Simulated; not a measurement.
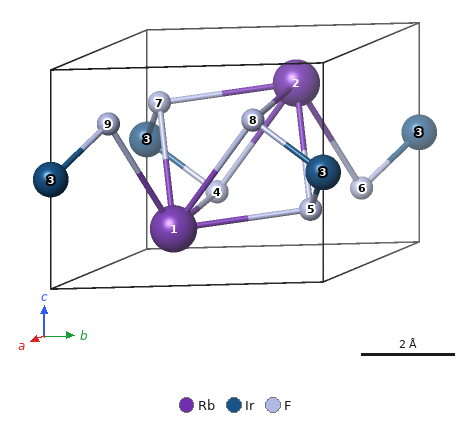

Figure 1. The structure as given in the input (ball-and-stick view of the cell of the calculation, seen slightly off an axis; atoms are numbered from 1 in the order of the input).

**Rb2IrF6: single-point calculation (part 1 of 3)**

System: Rb2IrF6 (P-3m1, 9 atoms in the cell).
Method: DFT PBEsol+U, spin-orbit coupling, plane waves, PAW, Ueff = 3 eV on Ir atom 3 d.

The structure derives from an entry of the Crystallography Open Database. It belongs to a series of runs on one base structure; here: spin-orbit coupling, direction held. Figures and captions count atoms from 1; the log counts them from 0 in places.

### The input
```yaml
crystal:
  lattice:
    - [5.97179996, 0.0, 0.0]
    - [-2.98589998, 5.17173047, 0.0]
    - [0.0, 0.0, 4.79390014]
  atoms:
    - { symbol: Rb, position: [0.6666666667, 0.3333333333, 0.20338] }
    - { symbol: Rb, position: [0.3333333333, 0.6666666667, 0.79662] }
    - { symbol: Ir, position: [0.0, 0.0, 0.5], spin: 5.0, spin_axis: [0.0, 0.0, 1.0] }
    - { symbol: F, position: [0.1565, 0.313, 0.2798] }
    - { symbol: F, position: [0.687, 0.8435, 0.2798] }
    - { symbol: F, position: [0.1565, 0.8435, 0.2798] }
    - { symbol: F, position: [0.313, 0.1565, 0.7202] }
    - { symbol: F, position: [0.8435, 0.687, 0.7202] }
    - { symbol: F, position: [0.8435, 0.1565, 0.7202] }
basis:
  ecutwfc: 420
  ecutrho_ratio: 4
kpoints:
  mp_grid: { grid: [4, 4, 4] }
hamiltonian:
  xc: pbesol
  hubbard:
    sites:
      - { site: 2, l: d, u_eff: 3.0, starting_ns: [{ occupation_matrix: s2 }] }
    occupation_matrices:
      s2:
        spinor_matrix:
          - [[0.97, 0.0], [0.0, 0.0], [0.0, 0.0], [0.0, 0.0], [0.0, 0.0], [0.0, 0.0], [0.0, 0.0], [0.0, 0.0], [0.0, 0.0], [0.0, 0.0]]
          - [[0.0, 0.0], [0.97, 0.0], [0.0, 0.0], [0.0, 0.0], [0.0, 0.0], [0.0, 0.0], [0.0, 0.0], [0.0, 0.0], [0.0, 0.0], [0.0, 0.0]]
          - [[0.0, 0.0], [0.0, 0.0], [0.97, 0.0], [0.0, 0.0], [0.0, 0.0], [0.0, 0.0], [0.0, 0.0], [0.0, 0.0], [0.0, 0.0], [0.0, 0.0]]
          - [[0.0, 0.0], [0.0, 0.0], [0.0, 0.0], [0.97, 0.0], [0.0, 0.0], [0.0, 0.0], [0.0, 0.0], [0.0, 0.0], [0.0, 0.0], [0.0, 0.0]]
          - [[0.0, 0.0], [0.0, 0.0], [0.0, 0.0], [0.0, 0.0], [0.97, 0.0], [0.0, 0.0], [0.0, 0.0], [0.0, 0.0], [0.0, 0.0], [0.0, 0.0]]
          - [[0.0, 0.0], [0.0, 0.0], [0.0, 0.0], [0.0, 0.0], [0.0, 0.0], [0.02, 0.0], [0.0, 0.0], [0.0, 0.0], [0.0, 0.0], [0.0, 0.0]]
          - [[0.0, 0.0], [0.0, 0.0], [0.0, 0.0], [0.0, 0.0], [0.0, 0.0], [0.0, 0.0], [0.02, 0.0], [0.0, 0.0], [0.0, 0.0], [0.0, 0.0]]
          - [[0.0, 0.0], [0.0, 0.0], [0.0, 0.0], [0.0, 0.0], [0.0, 0.0], [0.0, 0.0], [0.0, 0.0], [0.02, 0.0], [0.0, 0.0], [0.0, 0.0]]
          - [[0.0, 0.0], [0.0, 0.0], [0.0, 0.0], [0.0, 0.0], [0.0, 0.0], [0.0, 0.0], [0.0, 0.0], [0.0, 0.0], [0.02, 0.0], [0.0, 0.0]]
          - [[0.0, 0.0], [0.0, 0.0], [0.0, 0.0], [0.0, 0.0], [0.0, 0.0], [0.0, 0.0], [0.0, 0.0], [0.0, 0.0], [0.0, 0.0], [0.02, 0.0]]
    ns_hold: { iters: 8 }
scf:
  occupations: { method: gaussian, width: 0.05 }
  lower_state_search: "off"
  max_iter: 150
output:
  forces: true
  stress: true
  eigenvalues: true
  populations: true
  hubbard: { sites: [{ site: 2, l: d }] }
magnetization:
  noncollinear: true
  spin_orbit: true
  spin_locking: { lock_directions: true }
```

Launched with:
```bash
dft run input.yaml --threads 4 --pin off --max-ram 6144MiB --backend cpu --events-out ev --progress --plain --runs-dir out
```

### The program's output
```
Warning: output.stress: scf.convergence.dr2_threshold = 1e-7 eV (the SCF's general default) is looser than the 9e-10 eV advised for a printed stress (1e-10 eV for each atom of the cell: 9). What an SCF threshold leaves in a stress goes as its square root, and in the free energy as the threshold itself, and one threshold admits the most on a small cell: of the crystals measured, under no hybrid functional and no lock of the moments, on runs that ended without the residual-converged pass, on stresses that held no estimate of that error, the worst erred by over 100 MPa in a component at 1e-7 eV an atom and by under 5 at 1e-10. Set scf.convergence.dr2_threshold to 9e-10 eV or tighter. The threshold is an SCF's pass mark: one that does not reach it within its budget of iterations ends unconverged, or closes short of it on a stop that the run arms, and scf.convergence.dr2_threshold's page says what that costs each kind of run
Warning: output.stress: the lock of the moments that magnetization.spin_locking holds to the close lets an SCF meet its threshold on dr2 anywhere within the lock's freeze window, and the stress can move with the moments there: no threshold on dr2 bounds that. The window is the square root of the freeze energy over magnetization.spin_locking.lambda. Set magnetization.spin_locking.freeze_energy_tol to 1e-7 of magnetization.spin_locking.lambda or tighter (1e-7 eV at magnetization.spin_locking.lambda's default), and hold the SCF's own gates tight with it: the threshold on dr2 and, on a non-collinear run, whose gate on the magnetisation can be let go, scf.convergence.magnetization_residual_energy_tol, under 2e-7 eV over the cell's volume in cubic angstroms (a run under these bars is not thereby shown to hold its stress)
Rb: projections on atomic orbitals take those of the free atom [Ar 3d10] 4s2 4p6 5s1, of charge +0.00 (hamiltonian.pseudopotentials.projection_atoms); the dataset's partial waves leave at most 8.4e-9 of an orbital's norm unspanned inside its sphere
Ir: projections on atomic orbitals take those of the free atom [Kr 4d10 4f14] 5s2 5p6 5d7 6s2, of charge +0.00 (hamiltonian.pseudopotentials.projection_atoms); the dataset's partial waves leave at most 4.2e-6 of an orbital's norm unspanned inside its sphere
F: projections on atomic orbitals take those of the free atom [He] 2s2 2p5, of charge +0.00 (hamiltonian.pseudopotentials.projection_atoms); the dataset's partial waves leave at most 2.6e-12 of an orbital's norm unspanned inside its sphere
Engine: dft, aarch64-unknown-linux-gnu
Pseudopotentials: kind: paw_fr
Pseudopotential: Rb, paw_fr, valence charge 9, recommended cutoff 420 eV (normal), Rb.paw#standard-fr
Pseudopotential: Ir, paw_fr, valence charge 17, recommended cutoff 420 eV (normal), Ir.paw#standard-fr
Pseudopotential: F, paw_fr, valence charge 7, recommended cutoff 420 eV (normal), F.paw#standard-fr
Functional definition: PBEsol
  exchange = pbesol_x
  correlation = pbesol_c
Crystal: 9 atoms, lattice volume = 148.057 Å³
Basis set: ecut = 420 eV, 2873 PW (Γ), exchange–correlation on 80×80×72 points (8 copies of the dense FFT grid, shifted against one another)
Bands: 96, of which v1, the nominal top of the filled ones, is band 77 counted from 1 (76 counted from 0)
Symmetry: 6 space group operations + 6 with time reversal
Magnetic group: BNS 164.89 (UNI 1319), of the structure as read, at distance tolerance 5.3e-5 Å
k-points: 13 of 64 (time reversal used)
Projection manifold: j_resolved (fully-relativistic pseudo-atomic orbitals)
Non-local potential: Rb, projectors of the file, l = 0: 3, l = 1: 4, l = 2: 4
Non-local potential: Ir, projectors of the file, l = 0: 3, l = 1: 4, l = 2: 4, l = 3: 2
Non-local potential: F, projectors of the file, l = 0: 2, l = 1: 4, l = 2: 2
PAW form: soft (Blöchl's): semilocal exchange-correlation on the pseudo side does not see the compensation charge
PAW frozen core: Rb, regenerated for the run's functional, and the local potential with it (the file was generated under x = pbe(κ = 0.804, μ = 0.2195149727645171), c = pbe(β = 0.06672455060314922))
PAW frozen core: Ir, regenerated for the run's functional, and the local potential with it (the file was generated under x = pbe(κ = 0.804, μ = 0.2195149727645171), c = pbe(β = 0.06672455060314922))
PAW frozen core: F, regenerated for the run's functional, and the local potential with it (the file was generated under x = pbe(κ = 0.804, μ = 0.2195149727645171), c = pbe(β = 0.06672455060314922))
PAW one-centre angular grid: Rb, 110 points (default); XC on 64 Gauss nodes
PAW one-centre angular grid: Ir, 590 points (default); XC on 64 Gauss nodes
PAW one-centre angular grid: F, 110 points (default); XC on 64 Gauss nodes
Initial density: superposition of atomic densities (chi_scale 0.1, normalization cell, long waves kept (reshape's long-wave potential 0.02 eV rms))
Starting moments: Σ|m| = 5 μB on 1 of 9 sites
Initial wavefunctions: pseudopotential atomic-orbital guess
Functional: x = pbesol(κ = 0.804, μ = 0.12345679012345678), c = pbesol(β = 0.046)
```

The run behind this (9 atoms in its input) took 66 s of wall time on 4 threads of Arm Neoverse V1, with a peak memory of 1.4 GiB. The host was shared with other jobs. The program was a development build.
